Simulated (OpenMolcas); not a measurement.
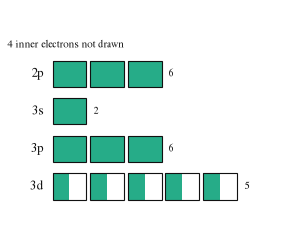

The outer shells of the leading configuration of the lowest level: a box for each of the 2l + 1 orbitals, shaded by the share of the shell that is filled, with the electron count at the right.

Run report: Co⁴⁺, multiconfigurational calculation (part 1 of 2)

System: Co⁴⁺, among 8 point charges of −1.5 e at 1.9 Å, cube (Oh), whose field is part of the energies.
Method: state-averaged CASSCF, active space 5 electrons in the shell 3d, basis ANO-RCC-VDZP, DKH2 scalar Hamiltonian, spin-orbit coupling by RASSI with atomic mean-field integrals (OpenMolcas).

### Summary

- outcome: converged
- energy of the lowest spin-free term: −1401.40560 hartree
- energy of the lowest spin-orbit level: −1401.40583 hartree
- largest spread among components of a term: 0.0 cm⁻¹
- hardware: 1 CPU thread, shared host
- wall time: 20 s

### Remarks

Without dynamic correlation the splittings between terms come out too large, often by 20 to 50 %. Caveats: point charges lack covalency, field too small at true ligand charges; small active space favours high spin, ground spin may be wrong.

### Input
```
&GATEWAY
Coord
1

Co 0.0 0.0 0.0
Basis=ANO-RCC-VDZP
Group=XYZ
NoMove
AngMom=0.0 0.0 0.0
AMFI
XField
4 Angstrom 0
1.096966 1.096966 1.096966 -1.500000
1.096966 1.096966 -1.096966 -1.500000
1.096966 -1.096966 1.096966 -1.500000
1.096966 -1.096966 -1.096966 -1.500000
&SEWARD
&RASSCF
FileOrb=start.orb
Symmetry=1
Spin=6
nActEl=5 0 0
Inactive=3 6
Ras2=5 0
CIRoot=1 1 1
SDav=1
CIMx=300
Iter=120 100
PrWF=0.3
OrbListing=Nothing
MaxOrb=0
>>> COPY $Project.JobIph JOB001
&RASSCF
FileOrb=start.orb
Symmetry=1
Spin=4
nActEl=5 0 0
Inactive=3 6
Ras2=5 0
CIRoot=24 24 1
SDav=24
CIMx=300
Iter=120 100
PrWF=0.3
OrbListing=Nothing
MaxOrb=0
>>> COPY $Project.JobIph JOB002
&RASSCF
FileOrb=start.orb
Symmetry=1
Spin=2
nActEl=5 0 0
Inactive=3 6
Ras2=5 0
CIRoot=75 75 1
SDav=75
CIMx=300
Iter=120 100
PrWF=0.3
OrbListing=Nothing
MaxOrb=0
>>> COPY $Project.JobIph JOB003
&RASSI
NrOfJobIphs=3 1 24 75
1
1 2 3 4 5 6 7 8 9 10 11 12 13 14 15 16 17 18 19 20 21 22 23 24
1 2 3 4 5 6 7 8 9 10 11 12 13 14 15 16 17 18 19 20 21 22 23 24 25 26 27
28 29 30 31 32 33 34 35 36 37 38 39 40 41 42 43 44 45 46 47 48 49 50 51
52 53 54 55 56 57 58 59 60 61 62 63 64 65 66 67 68 69 70 71 72 73 74 75
IphNames
JOB001
JOB002
JOB003
EJob
SpinOrbit
DIPRint=1.0
SOCoupling=1000.0
Subsets=2
Property=9
'ANGMOM' 1 'ANGMOM' 2 'ANGMOM' 3 'MLTPL  1' 1 'MLTPL  1' 2 'MLTPL  1' 3
'AMFI' 1 'AMFI' 2 'AMFI' 3
SOProperty=3
'ANGMOM' 1 'ANGMOM' 2 'ANGMOM' 3
```

The file start.orb holds starting orbitals from an earlier step. A driver script formed the levels outside the program, from RASSI's spin-orbit matrix and the active-space energies, averaged over the components of each term or state.

### Log (extracts)
```
--- SEWARD ---
Basis set label: CO.ANO-RCC...5S4P2D1F.

      Electronic valence basis set:
      ------------------
      Associated Effective Charge  27.000000 au
      Associated Actual Charge     27.000000 au
      Nuclear Model: Point charge

      Shell  nPrim  nBasis  Cartesian Spherical Contaminant
         s      21       5        X
         p      15       4        X
         d      10       2                 X
         f       6       1                 X
                  Relativistic Douglas-Kroll-Hess integrals:
                    - DKH order of Hamiltonian: 2
                    - DKH order of Properties : 0
                  Atomic mean-field integrals
--- RASSCF ---
Wave function specifications:
      -----------------------------

      Number of closed shell electrons          18
      Number of electrons in active shells       5
      Max number of holes in RAS1 space          0
      Max nr of electrons in RAS3 space          0
      Number of inactive orbitals                9
      Number of active orbitals                  5
      Number of secondary orbitals              20
      Spin quantum number                      2.5
      State symmetry                             1
Orbital specifications:
      -----------------------

      Symmetry species                           1   2
                                                ag  au
      Frozen orbitals                            0   0
      Inactive orbitals                          3   6
      Active orbitals                            5   0
      RAS1 orbitals                              0   0
      RAS2 orbitals                              5   0
      RAS3 orbitals                              0   0
      Secondary orbitals                         7  13
      Deleted orbitals                           0   0
      Number of basis functions                 15  19
      Number of CSFs                             1
      Number of root(s) required                 1
      Iter CI   SX   CI       RASSCF       Energy    max ROT     max BLB   max BLB  Level Ln srch  Step   QN
          iter iter root      energy       change     param      element    value   shift minimum  type update
 Nr of preliminary CI iterations:   1
      Total energies have been shifted. Add                -1000.00 au
        1   1    6    1  -400.64447618    0.00E+00  -2.23E-01*   5  11 2 -7.19E-01*  0.00   0.00    SX    NO
        2   1    5    1  -401.37546676   -7.31E-01*  2.65E-02    4  10 2  3.24E-01*  0.34   0.00    SX    NO
        3   1    5    1  -401.40312264   -2.77E-02* -1.71E-02    5  12 1  3.52E-02*  0.23   0.00    SX    NO
        4   1    4    1  -401.40526599   -2.14E-03*  4.96E-03    6  12 2  2.62E-02*  0.27   0.00    SX    NO
        5   1    4    1  -401.40555222   -2.86E-04* -1.54E-03    5  11 2 -7.65E-03*  0.26   0.73    QN   YES
        6   1    3    1  -401.40559738   -4.52E-05* -4.37E-05    6  12 2  1.92E-04*  0.26   1.01    QN   YES
        7   1    3    1  -401.40559741   -3.86E-08* -6.75E-06    6  12 2  3.91E-05   0.26   1.18    QN   YES
        8   1    2    1  -401.40559741   -1.01E-09  -7.21E-08    5   8 2 -4.86E-07   0.26   1.00    QN   YES
      Convergence after  8 iterations
        9   1    2    1  -401.40559741    9.09E-13  -7.21E-08    6  12 2 -6.09E-08   0.26   1.00    QN   YES
      Natural orbitals and occupation numbers for root  1
      sym 1:   1.000000   1.000000   1.000000   1.000000   1.000000
::    RASSCF root number  1 Total energy:  -1401.40559741
--- RASSCF ---
Wave function specifications:
      -----------------------------

      Number of closed shell electrons          18
      Number of electrons in active shells       5
      Max number of holes in RAS1 space          0
      Max nr of electrons in RAS3 space          0
      Number of inactive orbitals                9
      Number of active orbitals                  5
      Number of secondary orbitals              20
      Spin quantum number                      1.5
      State symmetry                             1
Orbital specifications:
      -----------------------

      Symmetry species                           1   2
                                                ag  au
      Frozen orbitals                            0   0
      Inactive orbitals                          3   6
      Active orbitals                            5   0
      RAS1 orbitals                              0   0
      RAS2 orbitals                              5   0
      RAS3 orbitals                              0   0
      Secondary orbitals                         7  13
      Deleted orbitals                           0   0
      Number of basis functions                 15  19
      Number of CSFs                            24
      Number of root(s) required                24
      Iter CI   SX   CI       RASSCF       Energy    max ROT     max BLB   max BLB  Level Ln srch  Step   QN
          iter iter root      energy       change     param      element    value   shift minimum  type update
 Nr of preliminary CI iterations:   1
      Total energies have been shifted. Add                -1000.00 au
        1   1    3    0  -401.16013828    0.00E+00   1.26E-02    8  15 1 -2.52E-02*  0.26   0.00    SX    NO
        2   1    4    0  -401.16138746   -1.25E-03* -2.35E-03    6  10 2 -1.82E-02*  0.24   0.00    SX    NO
        3   1    4    0  -401.16149350   -1.06E-04*  1.35E-03    6  10 2  3.95E-03*  0.24   0.00    SX    NO
        4   1    4    0  -401.16150728   -1.38E-05* -4.42E-04    6  10 2 -2.04E-03*  0.24   0.00    SX    NO
        5   1    4    0  -401.16150925   -1.97E-06*  1.33E-04    6  10 2  7.01E-04*  0.24   0.72    QN   YES
        6   1    3    0  -401.16150960   -3.44E-07*  2.03E-06    6  10 2 -9.48E-06   0.24   1.00    QN   YES
        7   1    2    0  -401.16150960   -8.62E-11   3.63E-07    6  10 2 -1.86E-06   0.24   1.21    QN   YES
      Convergence after  7 iterations
        8   1    2    0  -401.16150960   -4.32E-12   3.63E-07    6  10 2  2.87E-08   0.24   1.21    QN   YES
      Natural orbitals and occupation numbers for root  1
      sym 1:   0.920552   0.641547   1.362857   0.993346   1.081698
      Natural orbitals and occupation numbers for root  2
      sym 1:   0.624400   0.938821   1.064890   0.992587   1.379303
      Natural orbitals and occupation numbers for root  3
      sym 1:   1.380291   0.990922   0.940829   0.624233   1.063725
::    RASSCF root number  1 Total energy:  -1401.21491193
::    RASSCF root number  2 Total energy:  -1401.21491193
::    RASSCF root number  3 Total energy:  -1401.21491193
::    RASSCF root number  4 Total energy:  -1401.21311218
::    RASSCF root number  5 Total energy:  -1401.21289828
::    RASSCF root number  6 Total energy:  -1401.21289828
::    RASSCF root number  7 Total energy:  -1401.21285545
::    RASSCF root number  8 Total energy:  -1401.21285545
::    RASSCF root number  9 Total energy:  -1401.21285545
::    RASSCF root number 10 Total energy:  -1401.18106928
::    RASSCF root number 11 Total energy:  -1401.18106928
::    RASSCF root number 12 Total energy:  -1401.18106928
::    RASSCF root number 13 Total energy:  -1401.16651556
::    RASSCF root number 14 Total energy:  -1401.16651556
::    RASSCF root number 15 Total energy:  -1401.16647851
::    RASSCF root number 16 Total energy:  -1401.16647851
::    RASSCF root number 17 Total energy:  -1401.16647851
::    RASSCF root number 18 Total energy:  -1401.08475827
::    RASSCF root number 19 Total energy:  -1401.08252538
::    RASSCF root number 20 Total energy:  -1401.08252538
::    RASSCF root number 21 Total energy:  -1401.08252538
::    RASSCF root number 22 Total energy:  -1401.08200353
::    RASSCF root number 23 Total energy:  -1401.08200353
::    RASSCF root number 24 Total energy:  -1401.08200353
--- RASSCF ---
Wave function specifications:
      -----------------------------

      Number of closed shell electrons          18
      Number of electrons in active shells       5
      Max number of holes in RAS1 space          0
      Max nr of electrons in RAS3 space          0
      Number of inactive orbitals                9
      Number of active orbitals                  5
      Number of secondary orbitals              20
      Spin quantum number                      0.5
      State symmetry                             1
Orbital specifications:
      -----------------------

      Symmetry species                           1   2
                                                ag  au
      Frozen orbitals                            0   0
      Inactive orbitals                          3   6
      Active orbitals                            5   0
      RAS1 orbitals                              0   0
      RAS2 orbitals                              5   0
      RAS3 orbitals                              0   0
      Secondary orbitals                         7  13
      Deleted orbitals                           0   0
      Number of basis functions                 15  19
      Number of CSFs                            75
      Number of root(s) required                75
      Iter CI   SX   CI       RASSCF       Energy    max ROT     max BLB   max BLB  Level Ln srch  Step   QN
          iter iter root      energy       change     param      element    value   shift minimum  type update
 Nr of preliminary CI iterations:   1
      Total energies have been shifted. Add                -1000.00 au
        1   1    3    0  -401.01588606    0.00E+00   7.52E-03    4  11 1 -1.50E-02*  0.24   0.00    SX    NO
        2   1    4    0  -401.01634245   -4.56E-04* -1.47E-03    6  10 2 -1.12E-02*  0.23   0.00    SX    NO
        3   1    4    0  -401.01638286   -4.04E-05* -8.32E-04    6  10 2  2.52E-03*  0.23   0.00    SX    NO
        4   1    4    0  -401.01638829   -5.43E-06* -2.81E-04    6  10 2 -1.30E-03*  0.23   0.00    SX    NO
        5   1    4    0  -401.01638909   -8.06E-07*  8.48E-05    6  10 2  4.57E-04*  0.23   0.72    QN   YES
        6   1    3    0  -401.01638924   -1.46E-07* -1.14E-06    6  10 2 -5.92E-06   0.23   1.00    QN   YES
        7   1    2    0  -401.01638924   -3.09E-11  -2.08E-07    6  10 2 -1.14E-06   0.23   1.24    QN   YES
      Convergence after  7 iterations
        8   1    2    0  -401.01638924   -1.82E-12  -2.08E-07    6  10 2  1.67E-08   0.23   1.24    QN   YES
      Natural orbitals and occupation numbers for root  1
      sym 1:   0.766081   0.764729   1.229224   0.954100   1.285867
      Natural orbitals and occupation numbers for root  2
      sym 1:   0.760985   0.763135   1.232321   0.958412   1.285147
      Natural orbitals and occupation numbers for root  3
      sym 1:   0.765270   0.762967   1.285578   0.955752   1.230433
::    RASSCF root number  1 Total energy:  -1401.13332998
::    RASSCF root number  2 Total energy:  -1401.13332998
::    RASSCF root number  3 Total energy:  -1401.13332998
::    RASSCF root number  4 Total energy:  -1401.13240701
::    RASSCF root number  5 Total energy:  -1401.13240701
::    RASSCF root number  6 Total energy:  -1401.13240701
::    RASSCF root number  7 Total energy:  -1401.13219510
::    RASSCF root number  8 Total energy:  -1401.13142076
::    RASSCF root number  9 Total energy:  -1401.13142076
::    RASSCF root number 10 Total energy:  -1401.13142076
::    RASSCF root number 11 Total energy:  -1401.13139987
::    RASSCF root number 12 Total energy:  -1401.13104919
::    RASSCF root number 13 Total energy:  -1401.13104919
::    RASSCF root number 14 Total energy:  -1401.09955693
::    RASSCF root number 15 Total energy:  -1401.09955693
::    RASSCF root number 16 Total energy:  -1401.09955693
::    RASSCF root number 17 Total energy:  -1401.09442585
::    RASSCF root number 18 Total energy:  -1401.09442585
::    RASSCF root number 19 Total energy:  -1401.08852606
::    RASSCF root number 20 Total energy:  -1401.08852606
::    RASSCF root number 21 Total energy:  -1401.08852606
::    RASSCF root number 22 Total energy:  -1401.08678744
::    RASSCF root number 23 Total energy:  -1401.08434660
::    RASSCF root number 24 Total energy:  -1401.08434660
::    RASSCF root number 25 Total energy:  -1401.08434660
::    RASSCF root number 26 Total energy:  -1401.06887237
::    RASSCF root number 27 Total energy:  -1401.06887237
::    RASSCF root number 28 Total energy:  -1401.06887237
::    RASSCF root number 29 Total energy:  -1401.06797763
::    RASSCF root number 30 Total energy:  -1401.06797763
```

(Continued in part 2.)
